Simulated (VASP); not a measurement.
# The crystal structure of NiI₂

NiI₂ in the monoclinic space group C2/m; a = 6.561 Å, b = 3.770 Å, c = 6.372 Å and β = 110.3°. The picture shows the structure after relaxing cell and atoms with LDA in VASP.

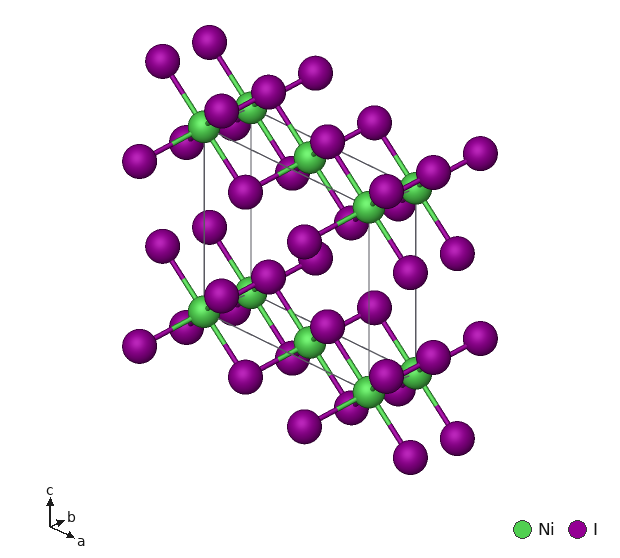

The frame is the conventional cell. Atoms beyond the cell are drawn where they complete the neighbours of those inside.

## Questions

1. How many I atoms surround each Ni, and how are they arranged?
2. And seen from I: to which atoms is it bound?
3. Which formula do these two numbers give?

## Answers

1. Six I, at the corners of an octahedron, 2.62–2.63 Å away.
2. To three Ni.
3. Each Ni has 6 bonds to I and each I has 3 to Ni, so there are 6/3 = 2 I for each Ni: NiI₂.

The structure is taken as given: this run doesn't tell whether it is the form that the compound takes at room conditions.

The run (VASP, cell relaxation, LDA, spin-polarised, NiI2, 6 atoms, k-mesh 6×6×4, cutoff 450 eV) took 12 min on 8 MPI ranks of Intel Xeon 6975P-C (Granite Rapids), shared host.
